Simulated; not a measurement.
**Single-point calculation of TiRh**

TiRh (2 atoms in the cell), computed with DFT PBE, scalar-relativistic, plane waves, PAW, no spin polarisation.

The structure derives from a Materials Project entry. It belongs to a series of runs on one base structure; here: as before, with the keys of group ecut set back to the reference's. Figures and captions count atoms from 1; the log counts them from 0 in places.

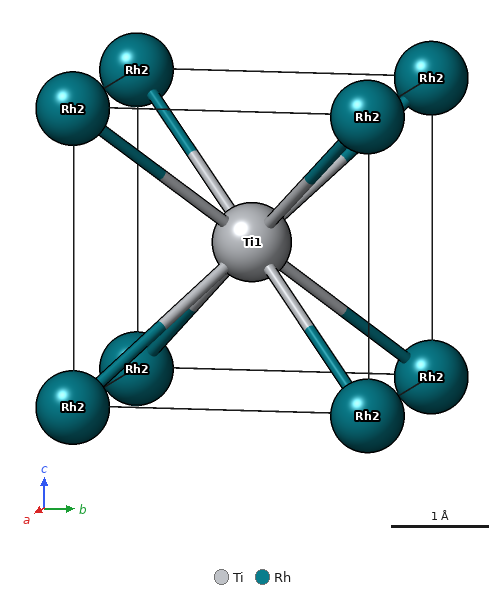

*The structure (ball-and-stick view of the cell of the calculation, seen slightly off an axis; atoms are numbered from 1 in the order of the input).*

Near neighbours in the crystal (not all of them lie inside the picture): Ti has 8 Rh at 2.67 to 2.73 Å; Rh has 8 Ti at 2.67 to 2.73 Å.

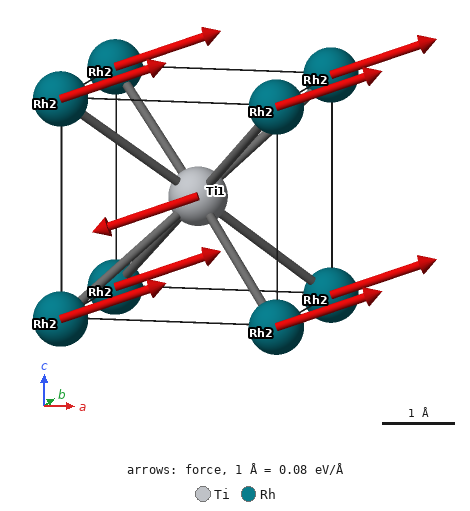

*Forces on the atoms as red arrows (ball-and-stick view of the cell of the calculation, seen slightly off an axis; atoms are numbered from 1 in the order of the input).*

The largest act on Ti1 (0.13 eV/Å); Rh2 (0.13 eV/Å). The geometry is not a stationary point of this energy.

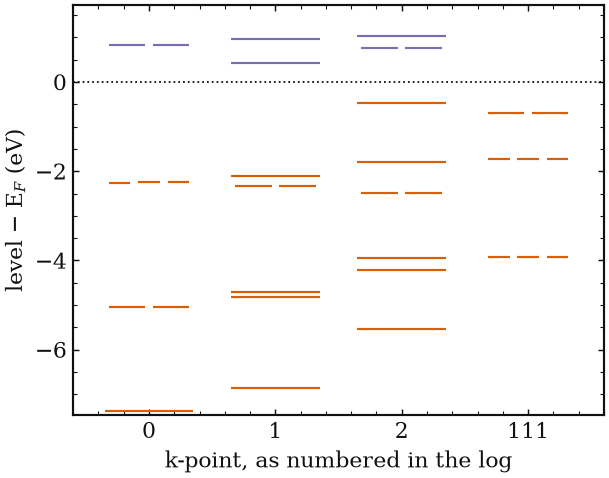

*Kohn–Sham levels near the Fermi level (dotted) at the few k-points that the log prints; levels within 0.02 eV of each other stand side by side.*

The system is metallic on the full mesh.

The input that produced these results follows, with the program's output.

## Input file
```yaml
crystal:
  lattice:
    - [3.115202, 0.0, 0.0]
    - [0.0, 3.115202, 0.0]
    - [0.0, 0.0, 3.115202]
  atoms:
    - { symbol: Ti, position: [0.5069067335, 0.4970921763, 0.4971072718] }
    - { symbol: Rh, position: [-0.0033453675, -0.0044878039, -0.0065763062] }
basis:
  ecutwfc: 420
kpoints:
  mp_grid: { grid: [6, 6, 6] }
hamiltonian:
  xc: pbe
  dispersion: none
scf:
  occupations: { method: gaussian, width: 0.1 }
  algorithm: density_mixing
  max_iter: 71
output:
  forces: true
  stress: true
  eigenvalues: true
```

Run as:
```bash
dft run input.yaml --threads 1 --pin off --max-ram 1331MiB --backend cpu --events-out ev --progress --plain --runs-dir out
```

## The program's output
```
Engine: dft, x86_64-unknown-linux-gnu
Pseudopotentials: kind: paw
Pseudopotential: Ti, paw, valence charge 12, recommended cutoff 420 eV (normal), Ti.paw
Pseudopotential: Rh, paw, valence charge 17, recommended cutoff 420 eV (normal), Rh.paw
Functional definition: PBE
  parameter kappa = 0.804
  parameter beta = 0.06672455060314922
  exchange = pbe_x(kappa = kappa, mu = beta*pi^2/3)
  correlation = pbe_c(beta = beta)
Crystal: 2 atoms, lattice volume = 30.231 Å³
Basis set: ecut = 420 eV, 619 PW (Γ), exchange–correlation on 48×48×48 points (8 copies of the dense FFT grid, shifted against one another)
Bands: 19, of which v1, the nominal top of the filled ones, is band 15 counted from 1 (14 counted from 0)
Symmetry: 1 space group operations
Space group: P1 (ITA 1), of the structure as read, at distance tolerance 3.1e-5 Å
k-points: 112 of 216 (time reversal used)
Non-local potential: Ti, projectors of the file, l = 0: 3, l = 1: 2, l = 2: 3, l = 3: 1
Non-local potential: Rh, projectors of the file, l = 0: 3, l = 1: 2, l = 2: 2, l = 3: 1
PAW form: soft (Blöchl's): semilocal exchange-correlation on the pseudo side does not see the compensation charge
PAW one-centre angular grid: Ti, 590 points (default); XC on 64 Gauss nodes
PAW one-centre angular grid: Rh, 590 points (default); XC on 64 Gauss nodes
Initial density: superposition of atomic densities (neutral atoms: chi_scale 0, normalization atom), corrected by the library's trained network
Initial wavefunctions: pseudopotential atomic-orbital guess
Functional: x = pbe(κ = 0.804, μ = 0.2195149727645171), c = pbe(β = 0.06672455060314922)
SCF iter   1: F=—  HF=-8904.002385 eV  |F-HF|=—  |Δ(HF+E_count)|=         —  Δρ=3.22e-3  dr2=2.39e-3  ethr=1.77e-3  ⟨swp⟩=4.2  Hψ=8233  notcnv=0
preconditioner: auto → none  [metal: Δε(μ)=0.018 eV  Ē_g=4.555 eV  σ=0.100 eV  W_gap=0.10  n_scr=6 (ndim 8)  ℏωp=24.4 eV  f_vac=0.000  D(μ)=2.85/eV (n_scr^D=32)  sad-step TF]
SCF iter   2: F=—  HF=-8904.002780 eV  |F-HF|=—  |Δ(HF+E_count)|=   3.94e-4  Δρ=1.97e-3  dr2=1.20e-3  ethr=8.24e-6  ⟨swp⟩=2.1  Hψ=3667  notcnv=0
SCF iter   3: F=—  HF=-8904.002581 eV  |F-HF|=—  |Δ(HF+E_count)|=   1.98e-4  Δρ=3.34e-4  dr2=3.18e-5  ethr=4.12e-6  ⟨swp⟩=1.7  Hψ=2309  notcnv=0
SCF iter   4: F=—  HF=-8904.002580 eV  |F-HF|=—  |Δ(HF+E_count)|=   1.64e-6  Δρ=1.33e-4  dr2=4.59e-6  ethr=1.10e-7  ⟨swp⟩=2.6  Hψ=3356  notcnv=0
iter 5 did not close the SCF: its close was put off for the readings that it lacked (scf_convergence_deferred on its scf_iter line)
SCF iter   5: F=-8904.002579 eV  HF=-8904.002579 eV  |F-HF|=4.65e-8  |Δ(HF+E_count)|=   4.52e-7  Δρ=1.64e-5  dr2=6.54e-8  ethr=1.58e-8  ⟨swp⟩=2.1  Hψ=2829  notcnv=0
SCF iter   6: F=-8904.002579 eV  HF=-8904.002579 eV  |F-HF|=8.15e-9  |Δ(HF+E_count)|=   6.84e-9  Δρ=5.67e-6  dr2=1.06e-8  ethr=2.25e-10  ⟨swp⟩=2.2  Hψ=7429  notcnv=0
SCF 1 converged in 6 iterations: F = -8904.002579 eV  dr2 = 1.06e-8
  greatest PAW one-centre occupation: 1.000 electrons in one spin orbital (limit 2), on the Rh atom at site 1 (counted from 0), in its partial waves of l = 0
SCF converged after 6 iterations
Free energy (F): -8904.002579 eV
Harris-Foulkes:  -8904.002579 eV  (|F-HF|=8.15e-9)
Internal energy: -8903.988130 eV  (E = F + TS)
E sigma→0 (E₀):  -8903.995354 eV
Entropy (-TS):   -0.014450 eV (-7.225 meV/atom)
Fermi energy:    18.252456 eV
--- Per-component energies (eV) ---
  E_band       = -266.212954
  E_kinetic    = 845.793393
  E_local      = -2492.802156  (includes V_loc(G=0)·N_el)
  E_nonlocal   = 361.463081
  E_hartree    = 931.031938
  E_xc         = -320.152987
  E_vxc        = -401.543567  (∫ρ·V_xc dr)
  E_paw        = -4633.952144  (= ΣΔE_a)
  E_vpaw       = -441.190326  (= ΣTr[D̂ρ^β])
  E_aug_tail   = 0.000991  (compensation charges beyond the density's cutoff)
  E_ewald      = -3595.370247
  E_smearing   = -0.014450  (= −TS)
  E_closure    = -0.000000  (closes the sum)
  Σ components = -8904.002579   (vs F -8904.002579, Δ=0.00e0)
--- Forces (eV/Å), atoms counted from 1 ---
  atom   1  Ti    -0.11798725    -0.01821255    -0.04245509
  atom   2  Rh     0.11784540     0.01818877     0.04240426
  max |Σ_I F_I| component: 1.42e-4 eV/Å
--- Stress (GPa, compression-positive) ---
       -0.618619       0.000623       0.001526
        0.000623      -0.552046       0.000133
        0.001526       0.000133      -0.559348
  P = ⅓ Tr σ = -0.5767 GPa (-5.767 kbar)
--- Band table (eV; the first three rows and the last of 112) ---
  k-point 0: bands = ["-60.5418", "-39.2943", "-28.4082", "-28.4080", "-28.4070", "-15.4355", "-15.4352", "-15.4352", "10.8664", "13.2042", "13.2081", "15.9955", "16.0010", "16.0010", "19.0723", "19.0806", "20.7069", "20.7070", "20.7130"]
  k-point 1: bands = ["-60.5405", "-39.2906", "-28.4272", "-28.4058", "-28.4048", "-15.4866", "-15.4342", "-15.4340", "11.3930", "13.4381", "13.5437", "15.9151", "15.9197", "16.1362", "18.6801", "19.2111", "20.0228", "20.0261", "20.4983"]
  k-point 2: bands = ["-60.5377", "-39.2834", "-28.4654", "-28.4010", "-28.4001", "-15.5882", "-15.4317", "-15.4316", "12.7074", "14.0265", "14.3010", "15.7719", "15.7731", "16.4504", "17.7819", "19.0060", "19.0093", "19.2922", "20.0376"]
  k-point 111: bands = ["-60.5259", "-39.2418", "-28.4747", "-28.4745", "-28.4735", "-15.5977", "-15.5974", "-15.5974", "14.3338", "14.3341", "14.3343", "16.5242", "16.5249", "16.5254", "17.5611", "17.5618", "20.6703", "20.6706", "26.3989"]
```

## Summary

```tsv
quantity	value
outcome	converged
space group (tolerance 0.01 Å)	Cm (8)
electrons treated	29
free energy	−8904.0026 eV
Fermi energy	18.252 eV
gap on the k-point mesh	none (metallic)
pressure	−0.58 GPa
largest force (length of the vector)	0.127 eV/Å
hardware	1 thread of an x86-64 CPU, shared host
wall time	10 s
peak memory	0.38 GiB
```
